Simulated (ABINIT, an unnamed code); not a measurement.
Two runs on AlOCl (Pmmn).

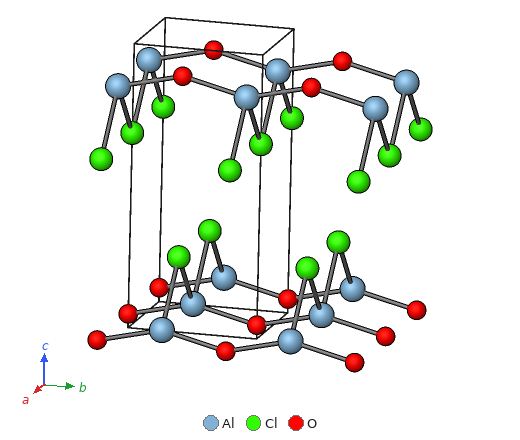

The structure (aluminium light blue, chlorine green, oxygen red). 2×2×1 cells are drawn. Some periodic images of atoms are drawn too.

Symmetry: Pmmn, No. 59, orthorhombic system. The conventional cell has a = 3.141 Å, b = 3.619 Å, c = 7.926 Å, α = 90.00°, β = 90.00°, γ = 90.00°. Al has 4 O at 1.86 to 1.98 Å and 2 Cl at 2.29 Å nearest. Nearest to Cl lie 2 Al at 2.29 Å. Nearest to O lie 4 Al at 1.86 to 1.98 Å. Farther neighbours and most contacts between anions are not listed.

```cif
data_structure
_symmetry_space_group_name_H-M 'P 1'
_symmetry_Int_Tables_number 1
_cell_length_a 3.1414
_cell_length_b 3.6190
_cell_length_c 7.9260
_cell_angle_alpha 90.000
_cell_angle_beta 90.000
_cell_angle_gamma 90.000
_cell_volume 90.11
loop_
_atom_site_label
_atom_site_type_symbol
_atom_site_fract_x
_atom_site_fract_y
_atom_site_fract_z
_atom_site_occupancy
Al1 Al 0.50000 0.00000 0.89637 1
Al2 Al 0.00000 0.50000 0.10363 1
Cl3 Cl 0.00000 0.00000 0.68555 1
Cl4 Cl 0.50000 0.50000 0.31445 1
O5 O 0.50000 0.50000 0.95139 1
O6 O 0.00000 0.00000 0.04861 1
```

The cell and positions are those that the Materials Project relaxed with its own functionals (PBE, PBE+U or r2SCAN), kept fixed.

The first (ABINIT, G0W0 on PBEsol, norm-conserving files, 4×4×2 mesh, 125 bands, screening to 141.5 eV, Godby-Needs plasmon pole) moved the gap on the mesh from 5.75 eV to 8.65 eV.

What gap does the second give (unnamed code, G0W0 on PBEsol, PAW, 4×4×2 mesh, 125 bands, screening to 141.5 eV, contour deformation)?

8.58 eV, that is −0.07 eV from the first. These two treatments agree here; that need not hold for other pole counts or grids.

In the G0W0 run levels were corrected at 2 k points alone, so a gap called «on the mesh» is the least over those, and an edge elsewhere would be missed.

The 4×4×2 mesh is coarse for this cell (its supercell is 13 Å along the shortest edge). The RPA ε∞ on it, from the PBEsol start, is 2.73, 2.81 and 3.36; such meshes misread the long-range screening, most where the gap is narrow.

Measured cost of this study's runs, whether or not they are used above (PBEsol, AlClO, 6 atoms), on shared hosts:

| program | run | k-mesh | cutoff | bands | empty bands | screening cutoff | frequencies | hardware | wall time |
| --- | --- | --- | --- | --- | --- | --- | --- | --- | --- |
| unnamed code | G0W0 | 4×4×2 | 420 eV | – | 109 | 141.5 eV | contour deformation | 4 threads of Arm Neoverse V1 | 27 s |

Each time is that of one step. Some steps read the files of earlier runs, which need not all be listed here.

[Paths, hosts, dates, memory and timing lines, banners, echoed tables and standing remarks are left out of the program output.]

[Logs are printed without paths, hosts, clocks, repeated set-up lines and the standing remarks that a program may print on its own settings, such as how far it seeks lower states.]

[Runs of the session that timed out or met a known fault of the program may be left out.]

[Hosts, paths, dates, database ids (printed as entryN), source tags and the programs' standing remarks are cut or masked in the printed files.]

[G0W0 gaps are taken among the corrected bands and points alone; a level outside them can change the order at an edge.]

[Where the unnamed code stands beside ABINIT at settings called matched, ABINIT's density can come from a denser mesh and the files from another edition; pairs whose starting gaps differed by over 0.03 eV were left out, so agreement reads better than it is.]
